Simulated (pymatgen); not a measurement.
# CaF₂: X-ray powder diffraction

CaF₂ is cubic, space group Fm3̄m (No. 225). What is shown is a simulation from the crystal structure: Ag Kα radiation (0.5609 Å), from 1° to 55°, kinematic theory, B factors of 1.3 to 1.9 Å². Lines under 0.5 % of the strongest are left out. Each line is drawn as a peak 0.22° wide.

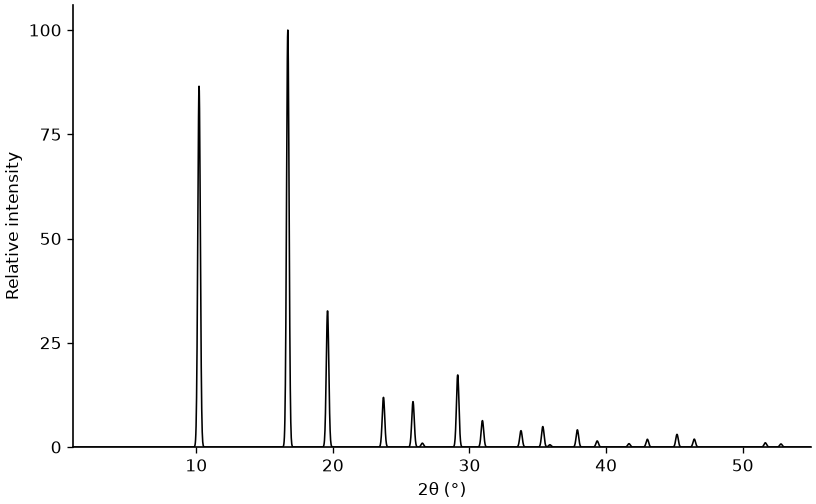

## Exercises

1. Where would the line at 10.20° stand with Mo Kα radiation (0.71073 Å)?
2. The line at 10.20° is (111). How long is the edge of the cubic cell?
3. Which spacing of lattice planes gives the strongest line?

## Answers

1. The spacing stays at 3.154 Å, so sin θ = 0.71073 / (2 × 3.154) = 0.1127 and 2θ = 12.9°.
2. a = d√3 = 3.154 × 1.732 = 5.46 Å.
3. d = λ / (2 sin θ) = 0.5609 / (2 × sin 8.350°) = 1.931 Å; the planes are (220).

The run (pymatgen, X-ray powder pattern, CaF2) took 1.4 s on 1 thread of Arm Neoverse V2, shared host.
